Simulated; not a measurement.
## Al2O3 (R-3c):V_O, thermodynamic levels from a 90-atom cell

Aim: at which Fermi levels does V_O in Al2O3 (R-3c) change its charge? The model is a cell of 90 host atoms with 1 O taken out.

Calculated with an electronic-structure code; place-levels on PBEsol runs: charge-transition levels and formation energies with image-charge correction and potential alignment at the atomic sites; PAW set soft_1.

**What experiment says.**

“Multi-petahertz electron interference in Cr:Al2O3 solid-state material” (2018, pmc:5906618) quotes from earlier work for Al2O3, alpha (corundum) (high-purity reference sample): band gap (optical band gap of host from absorption) 8.7 eV [literature value quoted for a high-purity sample; optical absorption edge, temperature …].

Most raw output is cut from this account.

### Step 1. Set-up

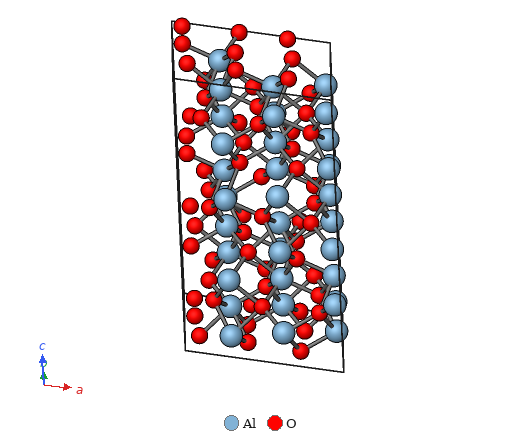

Start, viewed slightly off an axis; aluminium light blue, oxygen red. Bonds to atoms that aren't drawn are left out. Some periodic images of atoms are drawn too.

The cell holds 89 atoms: 36 Al and 53 O. Cell: a = 8.268 Å, b = 8.268 Å, c = 13.013 Å, α = 90.0°, β = 90.0°, γ = 120.0°. It derives from Al2O3 (space group R-3c). Nearest the centre at fractional (0.537, 0.435, 0.417): Al27 at 1.86 Å, Al35 at 1.86 Å, Al14 at 1.97 Å, Al5 at 1.97 Å, O63 at 2.53 Å, O38 at 2.53 Å, O50 at 2.62 Å, O49 at 2.62 Å.

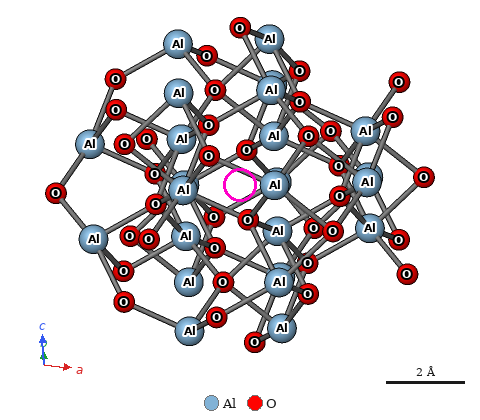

The atoms within 5 Å of the centre. A ring marks the centre wherever it is empty.

Screening for the image-charge correction: ε∞ = (3.29, 3.29, 3.26), ε0 = (9.66, 9.66, 11.75), from a response run on this crystal (DFPT, PBEsol) at that run's own cell.

The cell's shortest repeat is 8.3 Å.

### Step 2. What was run first

A transition level is the Fermi level at which two charge states cost the same, so each charge needs its own total energy, at its own relaxed structure.

Random displacements of about 0.05 Å break the site symmetry at the start, so that the relaxation can reach a distorted minimum if there is one. Forces are taken at one point at (¼, ¼, ¼). The cell holds 1 electron more than the neutral one, with a uniform background that keeps it neutral on the whole. The electron count is odd, so at least one spin is unpaired; this run locks the moment at 1 μB.

The sampling was tested on the host first: at the k-points planned (1x1x1 shifted 0.25 0.25 0.25) its energy lies -0.012 eV an atom from the dense-mesh value, under the bound of 0.02 eV set for this test; that bounds the host's error, not the defect's.

One state's input; the others differ in charge, spin, start and seed, and in occupations where the table says so.

File qm1_M1.relax/input.yaml:

```yaml
crystal:
  lattice:
    - [7.15995799, 4.13380367, 0.0]
    - [-7.15995799, 4.13380367, 0.0]
    - [0.0, 0.0, 13.01286761]
  atoms:
    - { symbol: Al, position: [0.0, 0.0, 0.6479532] }
    - { symbol: Al, position: [0.0, 0.33333333, 0.98128653] }
[... 2 atom lines left out ...]
    - { symbol: Al, position: [0.33333333, 0.33333333, 0.31461986] }
[... 2 atom lines left out ...]
    - { symbol: Al, position: [0.66666667, 0.33333333, 0.6479532] }
[... 5 atom lines left out ...]
    - { symbol: Al, position: [0.33333333, 0.33333333, 0.51871347] }
[... 3 atom lines left out ...]
    - { symbol: Al, position: [0.66666667, 0.66666667, 0.18538014] }
[... 3 atom lines left out ...]
    - { symbol: Al, position: [0.33333333, 0.0, 0.48128653] }
[... 4 atom lines left out ...]
    - { symbol: Al, position: [0.66666667, 0.66666667, 0.48128653] }
[... 5 atom lines left out ...]
    - { symbol: Al, position: [0.33333333, 0.66666667, 0.3520468] }
[... 1 atom line left out ...]
    - { symbol: Al, position: [0.66666667, 0.33333333, 0.3520468] }
[... 2 atom lines left out ...]
    - { symbol: O, position: [0.23138944, 0.43527723, 0.41666667] }
[... 1 atom line left out ...]
    - { symbol: O, position: [0.56472277, 0.1019439, 0.41666667] }
[... 4 atom lines left out ...]
    - { symbol: O, position: [0.8980561, 0.76861056, 0.41666667] }
[... 3 atom lines left out ...]
    - { symbol: O, position: [0.46277887, 0.23138944, 0.25] }
    - { symbol: O, position: [0.46277887, 0.56472277, 0.58333333] }
[... 12 atom lines left out ...]
    - { symbol: O, position: [0.23138944, 0.12944554, 0.41666667] }
[... 4 atom lines left out ...]
    - { symbol: O, position: [0.56472277, 0.7961122, 0.41666667] }
[... 1 atom line left out ...]
    - { symbol: O, position: [0.8980561, 0.46277887, 0.41666667] }
[... 4 atom lines left out ...]
    - { symbol: O, position: [0.43527723, 0.2038878, 0.58333333] }
[... 3 atom lines left out ...]
    - { symbol: O, position: [0.76861056, 0.53722113, 0.25] }
[... 5 atom lines left out ...]
    - { symbol: O, position: [0.43527723, 0.56472277, 0.25] }
[... 2 atom lines left out ...]
    - { symbol: O, position: [0.76861056, 0.56472277, 0.58333333] }
    - { symbol: O, position: [0.76861056, 0.8980561, 0.91666667] }
  host:
    repeats: [1, 1, 1]
    atoms:
      - { symbol: Al, position: [0.0, 0.0, 0.6479532] }
      - { symbol: Al, position: [0.0, 0.33333333, 0.98128653] }
      # ... 88 more atoms of the perfect host
total_charge: -1
basis:
  ecutwfc: 420
  xc_grid: 2
hamiltonian:
  xc: pbesol
  pseudopotentials: { kind: paw, paw: { folder: soft_1 }, xc_functional: pbe }
kpoints:
  mp_grid: { grid: [1, 1, 1], shift: [0.25, 0.25, 0.25] }
magnetization:
  spin_polarized: true
  initial_magnetization: 1
  spin_locking: { lock_magnetization: hard }
scf:
  occupations: { method: fixed }
  max_iter: 80
output:
  forces: true
  charged_corrections:
    epsilon: [3.29, 3.29, 3.26]
    static_epsilon: [9.66, 9.66, 11.75]
    defect_position: [0.537221, 0.435277, 0.416667]
relax:
  f_tol: 0.02
  max_steps: 80
  random_displacement: { amplitude: 0.05, seed: 6620 }
checkpoint:
  write: "../qm1_M1.relax.run"
  compress: false
  write_wavefunctions: true
  write_every: 100000
```

Launch:

```console
dft run input.yaml --threads 4 --pin off --max-ram 7536MiB --backend cpu --events-out ev --progress --plain --runs-dir out
```

Defect states can disperse in a cell of this size, so the energy is taken again at a 2×2×2 shifted mesh, on the relaxed structure.

The run of this state that the levels use, under PBEsol:

File qm1_M1.point/input.yaml:

```yaml
crystal:
  checkpoint: "../qm1_M1.relax.run"
  host: checkpoint
total_charge: -1
basis:
  ecutwfc: 420
  xc_grid: 2
hamiltonian:
  xc: pbesol
  pseudopotentials: { kind: paw, paw: { folder: soft_1 }, xc_functional: pbe }
kpoints:
  mp_grid: { grid: [2, 2, 2], shift: [0.5, 0.5, 0.5] }
magnetization:
  spin_polarized: true
  initial_magnetization: 1
  spin_locking: { lock_magnetization: hard }
scf:
  occupations: { method: fermi_dirac, width: 0.01 }
  max_iter: 80
output:
  forces: true
  eigenvalues: true
  charged_corrections:
    epsilon: [3.29, 3.29, 3.26]
    static_epsilon: [9.66, 9.66, 11.75]
    defect_position: [0.537221, 0.435277, 0.416667]
  eigenstates: { localisation: true }
  populations: true
  efg: {}
checkpoint:
  read: "../qm1_M1.relax.run"
  write: "../qm1_M1.point.run"
  compress: false
  write_wavefunctions: false
  write_every: 100000
```

Relaxations under PBEsol at one point at (¼, ¼, ¼); times on 4 threads of Arm Neoverse V1, shared host:

```
charge  moment (μB)  occupations    outcome  steps  largest displacement against the far atoms (Å)     time
    −1            1        fixed  converged     11                                            0.55  3.7 min
     0            0        fixed  converged      7                                            0.11     68 s
    +1            1        fixed  converged      5                                            0.11  1.8 min
    +2            0        fixed  converged      6                                            0.29     66 s
```

Single points under PBEsol at a 2×2×2 shifted mesh; times on 4 threads of Arm Neoverse V1, shared host:

```
charge  moment (μB)  occupations    outcome     time
    −1            1  fermi-dirac  converged  3.2 min
     0            0  fermi-dirac  converged     88 s
    +1            1  fermi-dirac  converged    3 min
    +2            0  fermi-dirac  converged     82 s
```

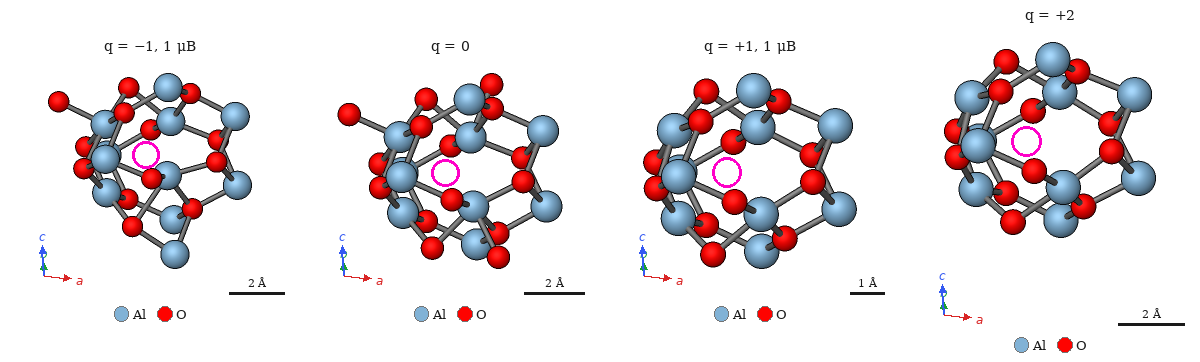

The structures near the centre after relaxation with PBEsol, by charge. A ring marks the centre wherever it is empty.

Distances (Å) from the ideal centre to the nearest atoms after relaxation with PBEsol:

```
charge  moment (μB)       1.       2.       3.       4.      5.      6.
    −1            1  Al 1.35  Al 1.85  Al 1.90  Al 2.02  O 2.53  O 2.62
     0            0  Al 1.75  Al 1.76  Al 1.98  Al 1.99  O 2.51  O 2.51
    +1            1  Al 1.97  Al 1.97  Al 2.07  Al 2.07  O 2.47  O 2.47
    +2            0  Al 2.15  Al 2.15  Al 2.15  Al 2.16  O 2.42  O 2.43
```

### Step 3. Levels against the band edges, PBEsol

A charged cell interacts with its images and the background, and its potential has another zero than the host's. place-levels removes the first by a point-charge model, screened by the static dielectric constant since the ions have relaxed around the charge, and the second by comparing potentials at atoms far from the defect.

The host is a run of the defect-free crystal in the same cutoffs, grids and k-points, so that basis and sampling errors cancel in part in the differences. Its band edges come from a run of the primitive cell that searches the zone for them. Chemical potentials are energies per atom of O (O2 molecule), run with the same functional and cutoff.

File levels.point.yaml:

```yaml
host:
  run: host.point.run
  levels_from: { run: edges.point.run }
states: [qm1_M1.point.run, q0.point.run, qp1_M1.point.run, qp2.point.run]
geometry_from:
  qm1_M1.point.run: qm1_M1.relax.run
  q0.point.run: q0.relax.run
  qp1_M1.point.run: qp1_M1.relax.run
  qp2.point.run: qp2.relax.run
  host.point.run: host.relax.run
chemical_potentials:
  O:
    energy: -558.291301
    dataset: <sha256 of the dataset>
epsilon: [3.29, 3.29, 3.26]
static_epsilon: [9.66, 9.66, 11.75]
vertical:
  - { from: qm1_M1.point.run, to: qm1_M1.point_neutral.run }
  - { from: qp1_M1.point.run, to: qp1_M1.point_neutral.run }
  - { from: qp2.point.run, to: qp2.point_neutral.run }
```

Launch:

```console
dft place-levels levels.point.yaml -- --threads 4 --pin off --max-ram 7536MiB
```

It took 0.63 s on 4 threads of Arm Neoverse V1, shared host.

Levels between the charges placed, in eV above the valence top:

```
        gap (eV)  (+2/+1)  (+1/0)  (0/−1)
PBEsol      6.04     2.33    2.80    6.63
```

Corrections by state:

```
charge  moment (μB)  image terms and alignment (eV)  band filling (eV)                                ε used  over the lowest of its charge, as the program ranks them, band filling apart (eV)
    +2          0.0                           0.533                  -  principal values (9.66, 9.66, 11.75)                                                                              0.000
    +1          1.0                           0.081                  -  principal values (9.66, 9.66, 11.75)                                                                              0.000
     0          0.0                           0.000                  -                                     -                                                                              0.000
    −1          1.0                           0.282                  -  principal values (9.66, 9.66, 11.75)                                                                              0.000
```

The charged structures listed were also run neutral, and place-levels reads from each pair, by the potential or the spins, how wide the charge is by which they differ; that can be the carrier of either run.

```
charge  rms radius (Å)  spread where it is widest against the cell (Å)  wide from (Å)  reading
    +2             2.1                                            1.04           1.24   narrow
    +1             1.5                                            0.84           1.24   narrow
    −1             2.1                                            1.26           1.24     wide
```

The neutral runs of these pairs need not share the spin of the lowest neutral state, and very wide values only mean spread over the cell.

From the program's caveats on the states, each cut to its opening words:

- charge +2: it parts from the run that its charge is read beside by 2 carriers, of which the mean alone is read, by its potential at epsilon [3.29, 3.29, 3.26], taken for [...]
- charge −1 (1 μB): it parts from the run at its places by a charge that spreads by about 1.3 Å along one vector (1.2 Å or more is wide), by its potential at epsilon [3.29, 3.29, [...]
- charge −1 (1 μB): the far atoms show a dipole or second moment of the defect's charge, for which the correction takes or leaves out 0.062 eV: further moments aren't read, and [...]

The host's formation energy from the elements is -3.093 eV per atom; it sets how far the chemical potentials can move.

Limit set by the element alone; other compounds of these elements are not counted. Chemical potentials from the elements' reference states: Al 0.00 eV, O -5.16 eV. Formation energies (Al-rich), with the Fermi level at the valence top and at the conduction bottom (gap 6.04 eV):

```
charge  at valence top (eV)  at conduction bottom (eV)  correction included (eV)
    +2                -3.37                       8.71                      0.53
    +1                -1.03                       5.00                      0.08
     0                 1.77                       1.77                      0.00
    −1                 8.39                       2.36                      0.28
```

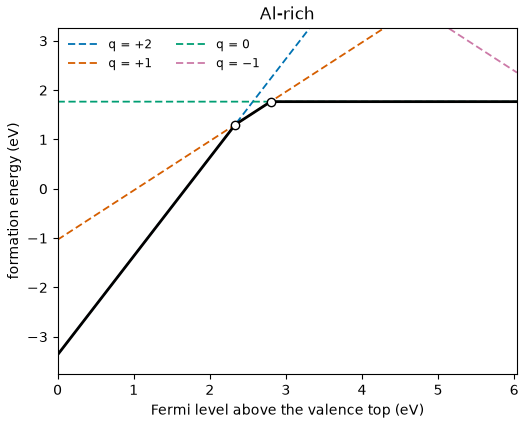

Formation energy against Fermi level; the thick line follows the lowest charge state and circles mark the transition levels.

Limit set by the element alone; other compounds of these elements are not counted. Chemical potentials from the elements' reference states: O 0.00 eV, Al -7.73 eV. Formation energies (O-rich), with the Fermi level at the valence top and at the conduction bottom (gap 6.04 eV):

```
charge  at valence top (eV)  at conduction bottom (eV)  correction included (eV)
    +2                 1.79                      13.86                      0.53
    +1                 4.12                      10.16                      0.08
     0                 6.92                       6.92                      0.00
    −1                13.55                       7.51                      0.28
```

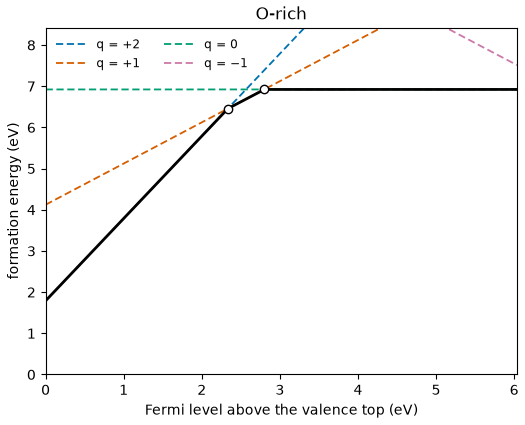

Formation energy against Fermi level; the thick line follows the lowest charge state and circles mark the transition levels.

Charge transition levels, in eV, zero at the valence-band top of the host:

```
     conduction bottom  valence top
V_O               6.04         0.00
```

```
       level  energy (eV)
V_O  (+2/+1)         2.33
V_O   (+1/0)         2.80
```

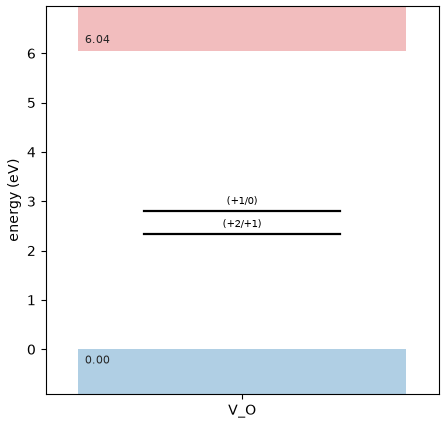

Charge transition levels. Shaded: valence and conduction bands.

### Step 4. The same at the relaxations' own k-points

The relaxations' own energies give the levels at their sampling, for comparison.

File levels.relax_mesh.yaml:

```yaml
host:
  run: host.relax.run
  levels_from: { run: edges.relax.run }
states: [qm1_M1.relax.run, q0.relax.run, qp1_M1.relax.run, qp2.relax.run]
chemical_potentials:
  O:
    energy: -558.291301
    dataset: <sha256 of the dataset>
```

Launch:

```console
dft place-levels levels.relax_mesh.yaml -- --threads 4 --pin off --max-ram 7536MiB
```

Elapsed: 0.23 s, on 4 threads.

Levels between neighbouring charges, in eV above the valence top:

```
                        gap (eV)  (+2/+1)  (+1/0)  (0/−1)
one point at (¼, ¼, ¼)      6.04     2.39    2.86    6.47
  a 2×2×2 shifted mesh      6.04     2.33    2.80    6.63
```

Going from one point at (¼, ¼, ¼) to a 2×2×2 shifted mesh moves the levels that carry no band-filling term by up to 0.15 eV and formation energies against the elements by up to 0.18 eV.

### Step 5. Summary of results

```yaml
gap_of_the_host: 6.04 eV (PBEsol)
level_plus_2_plus_1: 2.33 eV above the valence top
level_plus_1_over_0: 2.80 eV above the valence top
level_0_minus_1: 6.63 eV above the valence top, past the conduction bottom
lowest_of_the_charges_placed_just_above_the_valence_top_0p02_ev: +2
lowest_of_the_charges_placed_just_below_the_conduction_bottom_0p02_ev: 0
lowest_formation_energy_at_mid_gap_of_the_charges_run_al_rich: 1.77 eV
lowest_formation_energy_at_mid_gap_of_the_charges_run_o_rich: 6.92 eV
```

In words: Of the charges placed (−1, 0, +1 and +2), the lowest changes at 2.33 eV (+2/+1) and 2.80 eV (+1/0) above the valence top, in a gap of 6.04 eV. Charges above +2 were not placed, so these runs say nothing of levels that involve them. States placed: +2 at 0 μB; +1 at 1 μB; 0 at 0 μB; −1 at 1 μB. Other spin states or structures, where not listed, weren't placed. Going from one point at (¼, ¼, ¼) to a 2×2×2 shifted mesh moves the levels that carry no band-filling term by up to 0.15 eV and formation energies against the elements by up to 0.18 eV. Limits: the images are only 8.3 Å apart; PBEsol makes the gap too small and tends to spread out bound carriers; where a gas molecule sets a chemical potential or the host's formation energy, its binding is uncorrected; force components of up to 0.18 eV/Å remain in a run at the final settings.

Comparison with the measured values:

| quantity | measured | PBEsol |
| --- | --- | --- |
| band gap (least gap of the host; the measured gap is an optical one, which needn't be the least gap) (eV) | 8.7 | 6.04 (-2.66 eV) |

Measured values from pmc:5906618 (2018).

Verdict: The band gap is off by -2.66 eV: a clear miss. Local and semilocal functionals usually give gaps below the measured ones. An optical gap can lie under the band gap by the exciton's binding. Zero-point and thermal motion shift the measured gap.

[Logs are printed without paths, hosts, clocks, repeated set-up lines and the standing remarks that a program may print on its own settings, such as how far it seeks lower states.]

[Hosts, paths, dates, database ids (printed as entryN), source tags and the programs' standing remarks are cut or masked in the printed files.]

[Where a table of states has a column of steps, it counts the stored structures, which are thinned; the runs took as many ionic steps or more.]

[A defect's name tells the site on which it was built; relaxed atoms can leave that site.]

[For some hosts the program warned that the k-mesh of the response run may be too coarse for force constants and the static dielectric constant; such warnings are not shown here.]
